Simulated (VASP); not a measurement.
**In2O3: what each functional gives, and what it costs**

Which functional reproduces the measured band gap of In2O3, and what does it cost? The levels: LDA, r2SCAN, TB-mBJ, BLYP, SCAN, HSE06, LDA + SOC and TB-mBJ + SOC. LASPH is on for some levels and off for others; the table marks which. The start is a cell from a database of measured crystal structures.

Main program and level: VASP 6.6.1; LDA; plane waves and PAW (In_d, O), in the first sound run; inputs show where later runs differ.

The experiments to compare with:

For In2O3, rhombohedral (corundum-type), from the matched diffraction card and hexagonal indexing (hydrothermally grown microspheres, annealed at 400 C), “Fabrication and performance enhancement of an In2O3/BiVO4 heterojunction for N-butanol gas sensing applications” (2024, pmc:11650617) gives, by UV-visible absorption, Tauc-type extrapolation: band gap (optical gap from linear extrapolation of the absorption edge) 3.08 eV [Tauc-type extrapolation of powder absorption edge; transition type (direct or indirect) …].

## (1) The structure

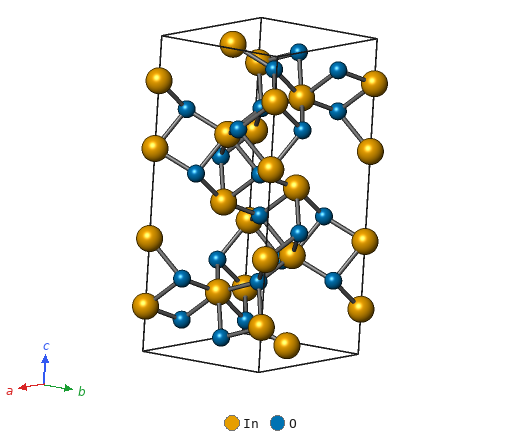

The cell as given, from a free direction (indium orange, oxygen blue). This picture shows the conventional cell, with its axes. Some periodic images of atoms are drawn too.

As a file:

```cif
data_structure
_symmetry_space_group_name_H-M 'R-3c:H'
_symmetry_Int_Tables_number 167
_cell_length_a 5.4870
_cell_length_b 5.4870
_cell_length_c 14.5100
_cell_angle_alpha 90.000
_cell_angle_beta 90.000
_cell_angle_gamma 120.000
_cell_volume 378.33
loop_
_atom_site_label
_atom_site_type_symbol
_atom_site_symmetry_multiplicity
_atom_site_Wyckoff_symbol
_atom_site_fract_x
_atom_site_fract_y
_atom_site_fract_z
_atom_site_occupancy
In1 In 12 c 0.33333 0.66667 0.02398 1
O1 O 18 e 0.29800 0.00000 0.25000 1
```

## (2) Bands with LDA, k 3×3×3

The mesh alone shows little of the dispersion and can miss band extrema, so KPOINTS_OPT adds a path through the symmetry points after the self-consistent cycle. LDA, the lowest rung, knows the local density alone.

INCAR reads:

```
SYSTEM = In2O3
PREC = Accurate
ENCUT = 520
EDIFF = 1E-06
NELM = 100
ISMEAR = 0
SIGMA = 0.02
LREAL = .FALSE.
ALGO = Normal
GGA = CA
NBANDS = 68
LORBIT = 11
LWAVE = .FALSE.
LCHARG = .FALSE.
KPAR = 2
NCORE = 4
```

POSCAR reads:

```
In2O3
1.0
    2.7435000000      1.5839604635      4.8366666667
   -2.7435000000      1.5839604635      4.8366666667
    0.0000000000     -3.1679209270      4.8366666667
In O
4 6
Direct
    0.3573100000      0.3573100000      0.3573100000
    0.1426900000      0.1426900000      0.1426900000
    0.6426900000      0.6426900000      0.6426900000
    0.8573100000      0.8573100000      0.8573100000
    0.5480000000      0.9520000000      0.2500000000
    0.2500000000      0.5480000000      0.9520000000
    0.9520000000      0.2500000000      0.5480000000
    0.4520000000      0.0480000000      0.7500000000
    0.7500000000      0.4520000000      0.0480000000
    0.0480000000      0.7500000000      0.4520000000
```

KPOINTS reads:

```
Automatic mesh
0
Gamma
3 3 3
0 0 0
```

KPOINTS_OPT reads:

```
Line mode
12
Line-mode
Reciprocal
  0.00000000   0.00000000   0.00000000 GAMMA
  0.50000000   0.00000000   0.00000000 L

  0.50000000   0.00000000   0.00000000 L
  0.50000000   0.23816651  -0.23816651 B1

  0.76183349   0.50000000   0.23816651 B
  0.50000000   0.50000000   0.50000000 Z

  0.50000000   0.50000000   0.50000000 Z
  0.00000000   0.00000000   0.00000000 GAMMA

  0.00000000   0.00000000   0.00000000 GAMMA
  0.36908326   0.00000000  -0.36908326 X

  0.63091674   0.36908326   0.00000000 Q
  0.50000000   0.50000000   0.00000000 F

  0.50000000   0.50000000   0.00000000 F
  0.63091674   0.63091674   0.23816651 P1

  0.63091674   0.63091674   0.23816651 P1
  0.50000000   0.50000000   0.50000000 Z

  0.50000000   0.00000000   0.00000000 L
  0.76183349   0.36908326   0.36908326 P
```

PAW data sets: In_d and O (PBE family, release 64).

The run is started by

```console
mpirun -np 8 vasp_std
```

Log:

```text
[banner, memory and clock lines left out]
running    8 mpi-ranks, on    1 nodes
 distrk:  each k-point on    4 cores,    2 groups
 distr:  one band on    4 cores,    1 groups

 POSCAR found type information on POSCAR InO
 POSCAR found :  2 types and      10 ions
|                                                                             |
|               ----> ADVICE to this user running VASP <----                  |
|                                                                             |
|     You enforced a specific xc type in the INCAR file but a different       |
|     [... a line on the potential file left out ...]
|     I HOPE YOU KNOW WHAT YOU ARE DOING!                                     |
|                                                                             |

 LDA part: xc-table for (Slater(with rela. corr.)+CA(PZ))
 , standard interpolation
 POSCAR, INCAR and KPOINTS ok, starting setup
 FFT: planning ... GRIDC
 FFT: planning ... GRID_SOFT
 FFT: planning ... GRID
 WAVECAR not read
 entering main loop
       N       E                     dE             d eps       ncg     rms          rms(c)
DAV:   1     0.119386430672E+04    0.11939E+04   -0.38125E+04   876   0.187E+03
DAV:   2     0.178492794469E+03   -0.10154E+04   -0.92185E+03   832   0.526E+02
DAV:   3    -0.556245006922E+02   -0.23412E+03   -0.22321E+03   888   0.222E+02
DAV:   4    -0.724569374251E+02   -0.16832E+02   -0.16609E+02   976   0.677E+01
DAV:   5    -0.729268527592E+02   -0.46992E+00   -0.46935E+00  1000   0.112E+01    0.232E+01
DAV:   6    -0.640663478376E+02    0.88605E+01   -0.19622E+01  1224   0.514E+01    0.157E+01
DAV:   7    -0.640306972383E+02    0.35651E-01   -0.28438E+00   872   0.868E+00    0.409E+00
DAV:   8    -0.639302080968E+02    0.10049E+00   -0.24413E-01  1188   0.232E+00    0.221E+00
DAV:   9    -0.638927318057E+02    0.37476E-01   -0.21873E-02  1232   0.206E+00    0.553E-01
DAV:  10    -0.638892358899E+02    0.34959E-02   -0.13834E-02  1192   0.104E+00    0.101E-01
DAV:  11    -0.638894022159E+02   -0.16633E-03   -0.13020E-03  1064   0.208E-01    0.625E-02
DAV:  12    -0.638894166237E+02   -0.14408E-04   -0.72283E-05  1336   0.891E-02    0.569E-02
DAV:  13    -0.638894072287E+02    0.93950E-05   -0.19140E-05  1124   0.303E-02    0.122E-02
DAV:  14    -0.638894071171E+02    0.11161E-06   -0.35990E-06   776   0.114E-02
   1 F= -.63889407E+02 E0= -.63889407E+02  d E =-.184132E-40
 Start KPOINTS_OPT (optional k-point list driver)
k-point batch [1-6\108]
       N       E                     dE             ncg
DAV:   1     0.575726222267E+04    0.30009E+04      860
DAV:   2    -0.219700196359E+03   -0.59770E+04      824
DAV:   3    -0.157337720116E+04   -0.13537E+04      876
DAV:   4    -0.167660199570E+04   -0.10322E+03     1016
DAV:   5    -0.167964141107E+04   -0.30394E+01     1040
DAV:   6    -0.167979954189E+04   -0.15813E+00     1200
DAV:   7    -0.167980305146E+04   -0.35096E-02     1160
DAV:   8    -0.167980313728E+04   -0.85820E-04     1208
DAV:   9    -0.167980313954E+04   -0.22604E-05      900
DAV:  10    -0.167980313966E+04   -0.11753E-06      632
[...]
k-point batch [103-108\108]
       N       E                     dE             ncg
DAV:   1     0.581060221142E+04   -0.75668E+04      908
DAV:   2    -0.172520225013E+03   -0.59831E+04      816
DAV:   3    -0.158386841650E+04   -0.14113E+04      912
DAV:   4    -0.169078384290E+04   -0.10692E+03      976
DAV:   5    -0.169403315236E+04   -0.32493E+01     1048
DAV:   6    -0.169418342984E+04   -0.15028E+00     1140
DAV:   7    -0.169418640017E+04   -0.29703E-02     1180
DAV:   8    -0.169418646968E+04   -0.69509E-04     1124
DAV:   9    -0.169418647192E+04   -0.22385E-05      912
DAV:  10    -0.169418647207E+04   -0.15393E-06      576
```

Elapsed: 2.2 min, on 8 MPI ranks of AMD EPYC 7R43, shared host; peak memory 1.4 GiB; 15 min of CPU time.

The logs omit lines about the potential files and the build; timing stands in the text.

Parts of OUTCAR (step 2):

```text
ion  position               nearest neighbor table
   1  0.357  0.357  0.357-   9 2.12   8 2.12  10 2.12   7 2.26   6 2.26   5 2.26   2 3.11   3 3.24
                             3 3.24   3 3.24   2 3.61   2 3.61   2 3.61   4 3.99   4 3.99   4 3.99
   2  0.143  0.143  0.143-  10 2.12   8 2.12   9 2.12   7 2.26   6 2.26   5 2.26   1 3.11   4 3.24
                             4 3.24   4 3.24   1 3.61   1 3.61   1 3.61   3 3.99   3 3.99   3 3.99
   3  0.643  0.643  0.643-   6 2.12   5 2.12   7 2.12   9 2.26  10 2.26   8 2.26   4 3.11   1 3.24
                             1 3.24   1 3.24   4 3.61   4 3.61   4 3.61   2 3.99   2 3.99   2 3.99
   4  0.857  0.857  0.857-   7 2.12   5 2.12   6 2.12   9 2.26  10 2.26   8 2.26   3 3.11   2 3.24
                             2 3.24   2 3.24   3 3.61   3 3.61   3 3.61   1 3.99   1 3.99   1 3.99
   5  0.548  0.952  0.250-   3 2.12   4 2.12   1 2.26   2 2.26
   6  0.250  0.548  0.952-   3 2.12   4 2.12   1 2.26   2 2.26
   7  0.952  0.250  0.548-   4 2.12   3 2.12   1 2.26   2 2.26
   8  0.452  0.048  0.750-   1 2.12   2 2.12   3 2.26   4 2.26
   9  0.750  0.452  0.048-   1 2.12   2 2.12   3 2.26   4 2.26
  10  0.048  0.750  0.452-   2 2.12   1 2.12   3 2.26   4 2.26

  LATTYP: Found a trigonal (rhomboedric) cell.
 ALAT       =     5.7817875648
 COS(alpha) =     0.5496857780

 Subroutine GETGRP returns: Found 12 space group operations
 (whereof  6 operations were pure point group operations)

The static configuration has the point symmetry S_6 .
 The point group associated with its full space group is D_3d.

 Found      6 irreducible k-points:

   k-points           NKPTS =      6   k-points in BZ     NKDIM =      6   number of bands    NBANDS=     68

   dimension x,y,z NGX =    48 NGY =   48 NGZ =   48
   dimension x,y,z NGXF=    96 NGYF=   96 NGZF=   96

   ENCUT  =  520.0 eV  38.22 Ry    6.18 a.u.  10.75 10.75 10.75*2*pi/ulx,y,z

   NELECT =      88.0000    total number of electrons

 k-points in reciprocal lattice and weights: Automatic mesh
   0.00000000  0.00000000  0.00000000       0.037
   0.33333333 -0.00000000  0.00000000       0.222
   0.33333333  0.33333333  0.00000000       0.222
  -0.33333333  0.33333333  0.00000000       0.222
   0.33333333  0.33333333  0.33333333       0.074
  -0.33333333  0.33333333  0.33333333       0.222

 average (electrostatic) potential at core
       1 -92.9099       2 -92.9099       3 -92.9099       4 -92.9099       5 -67.7014
       6 -67.7014       7 -67.7014       8 -67.7014       9 -67.7014      10 -67.7014

 E-fermi :   5.4382

 k-point     1 :       0.0000    0.0000    0.0000
  band No.  band energies     occupation
    ...
     40       4.8738      2.00000
     41       4.9713      2.00000
     42       4.9713      2.00000
     43       5.2062      2.00000
     44       5.2062      2.00000
     45       6.4502      0.00000
     46      10.6571      0.00000
     47      11.3506      0.00000
     48      12.4199      0.00000
     49      14.2838      0.00000
    ...

 k-point     2 :       0.3333   -0.0000    0.0000
  band No.  band energies     occupation
    ...
     40       4.5925      2.00000
     41       4.6213      2.00000
     42       4.7065      2.00000
     43       5.1089      2.00000
     44       5.2507      2.00000
     45       8.7560      0.00000
     46      10.9835      0.00000
     47      11.1534      0.00000
     48      11.4355      0.00000
     49      12.9119      0.00000
    ...

 k-point     3 :       0.3333    0.3333    0.0000
  band No.  band energies     occupation
    ...
     40       4.7255      2.00000
     41       4.7264      2.00000
     42       4.7796      2.00000
     43       4.9654      2.00000
     44       5.1844      2.00000
     45       9.1544      0.00000
     46      11.0847      0.00000
     47      11.3991      0.00000
     48      11.8907      0.00000
     49      12.8497      0.00000
    ...

  Total       -1.7055689     -1.7055689     -2.1595167      0.0000000      0.0000000      0.0000000
  in kB      -21.6687144    -21.6687144    -27.4359777      0.0000000      0.0000000      0.0000000
  external PRESSURE =     -23.5911355 kB  Pullay stress =       0.0000000 kB

  energy-cutoff  :      520.00
  volume of cell :      126.11
      direct lattice vectors                 reciprocal lattice vectors
     2.743500000  1.583960463  4.836666667     0.182248952  0.105221482  0.068917988
    -2.743500000  1.583960463  4.836666667    -0.182248952  0.105221482  0.068917988
     0.000000000 -3.167920927  4.836666667     0.000000000 -0.210442963  0.068917988

 POSITION                                       TOTAL-FORCE (eV/Angst)
 -----------------------------------------------------------------------------------
      0.00000      0.00000      5.18457         0.000000      0.000000     -0.100965
      0.00000      0.00000      2.07043         0.000000      0.000000      0.100965
      0.00000      0.00000      9.32543         0.000000      0.000000      0.100965
      0.00000      0.00000     12.43957         0.000000      0.000000     -0.100965
     -1.10837      1.58396      8.46417        -0.175012      0.000000      0.000000
     -0.81756     -1.75186      8.46417         0.087506     -0.151565      0.000000
      1.92594      0.16790      8.46417         0.087506      0.151565      0.000000
      1.10837     -1.58396      6.04583         0.175012      0.000000      0.000000
      0.81756      1.75186      6.04583        -0.087506      0.151565      0.000000
     -1.92594     -0.16790      6.04583        -0.087506     -0.151565      0.000000
 -----------------------------------------------------------------------------------
    total drift:                                0.000000     -0.000000      0.000000

  FREE ENERGIE OF THE ION-ELECTRON SYSTEM (eV)
  ---------------------------------------------------
  free  energy   TOTEN  =       -63.8894071171 eV

  energy  without entropy=      -63.8894071171  energy(sigma->0) =      -63.88940712

 total charge
# of ion       s       p       d       tot
------------------------------------------
    1        0.657   0.680  10.078  11.415
    2        0.657   0.680  10.078  11.415
    3        0.657   0.680  10.078  11.415
    4        0.657   0.680  10.078  11.415
    5        1.550   3.424   0.000   4.974
    6        1.550   3.424   0.000   4.974
    7        1.550   3.424   0.000   4.974
    8        1.550   3.424   0.000   4.974
    9        1.550   3.424   0.000   4.974
   10        1.550   3.424   0.000   4.974
--------------------------------------------------
tot         11.927  23.266  40.311  75.504

[... 3 further parts left out ...]
```

Spin-orbit coupling is off here; with elements this heavy it splits and shifts levels by tenths of an eV or more. The PAW data sets were made with PBE, though LDA sets exist; this is a small mismatch. At this level the cell is under a tension of 2.4 GPa, so at these settings it is away from equilibrium.

Numbers from this step:

```yaml
scf_cycles: 14
electrons: 88
bands: 68
irreducible_k_points: 6
symmetry_operations: 12
free_energy_toten: -63.8894 eV
fermi_energy: 5.438 eV
pressure: -2.359 GPa
metallic: no
least_gap_on_mesh_and_path: 1.198 eV
least_direct_gap_on_mesh_and_path: 1.244 eV
valence_top_at_k: 0.3182, 0, 0
conduction_bottom_at_k: 0, 0, 0
least_direct_gap_at_k: 0, 0, 0
```

Electronic bands along the path, in eV, zero at the valence-band top; v1 is the highest filled band, c1 the lowest empty one:

```tsv
point	v4	v3	v2	v1	c1	c2	c3	c4
Γ	-0.28	-0.28	-0.05	-0.05	1.20	5.40	6.10	7.17
L	-0.78	-0.78	-0.07	-0.07	4.87	4.87	5.74	5.74
B1	-0.36	-0.36	-0.16	-0.16	5.47	5.47	5.80	5.80
jump to B	-0.36	-0.36	-0.16	-0.16	5.47	5.47	5.80	5.80
Z	-0.20	-0.20	-0.20	-0.20	4.32	4.32	7.03	7.03
Γ	-0.28	-0.28	-0.05	-0.05	1.20	5.40	6.10	7.17
X	-0.46	-0.27	-0.22	-0.07	5.19	5.41	5.63	6.09
jump to Q	-0.46	-0.27	-0.22	-0.07	5.19	5.41	5.63	6.09
F	-0.56	-0.35	-0.09	-0.04	5.10	5.41	6.35	6.44
P1	-0.40	-0.39	-0.32	-0.11	5.36	5.53	5.64	6.48
Z	-0.20	-0.20	-0.20	-0.20	4.32	4.32	7.03	7.03
jump to L	-0.78	-0.78	-0.07	-0.07	4.87	4.87	5.74	5.74
P	-0.40	-0.39	-0.32	-0.11	5.36	5.53	5.64	6.48
```

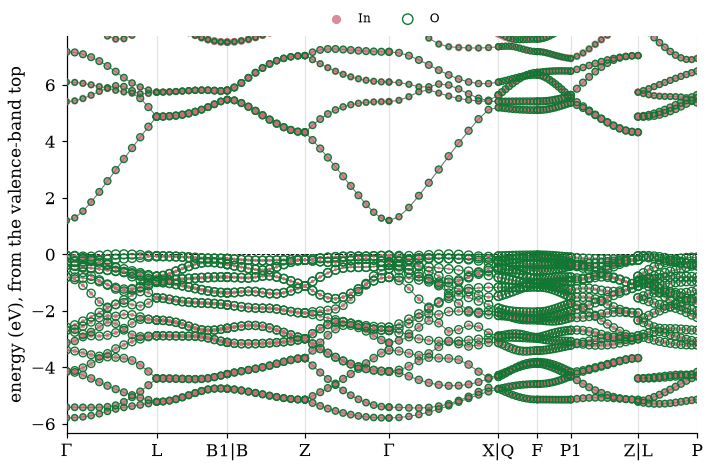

Electronic bands along the path; dots are coloured as in the legend, and their area grows with the weight.

Force by atom:

```tsv
atom	x (eV/Å)	y (eV/Å)	z (eV/Å)	size
In1	0.000	0.000	-0.101	0.101
In2	0.000	0.000	0.101	0.101
In3	0.000	0.000	0.101	0.101
In4	0.000	0.000	-0.101	0.101
O5	-0.175	0.000	0.000	0.175
O6	0.088	-0.152	0.000	0.175
O7	0.088	0.152	0.000	0.175
O8	0.175	0.000	0.000	0.175
O9	-0.088	0.152	0.000	0.175
O10	-0.088	-0.152	0.000	0.175
```

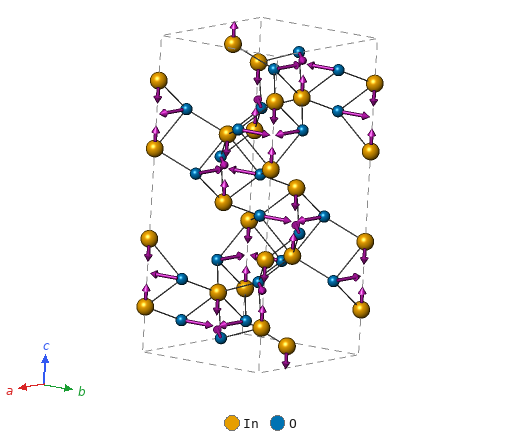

Force as arrows, the longest 0.175 eV/Å. Some periodic images of atoms are drawn too.

The gap is 1.20 eV, indirect.

[end of part 1 of 5]

[Lines on the potential files, build, host, timing and source positions are cut from VASP's logs without a mark.]

[Logs are printed without paths, hosts, clocks, repeated set-up lines and the standing remarks that a program may print on its own settings, such as how far it seeks lower states.]

[Hosts, paths, dates, database ids (printed as entryN), source tags and the programs' standing remarks are cut or masked in the printed files.]

[A measured line is paired with the nearest computed mode of its activity, which favours agreement.]

[In band tables of VASP the shares of atoms and orbitals are scaled to a sum of 1 inside the atoms' spheres.]
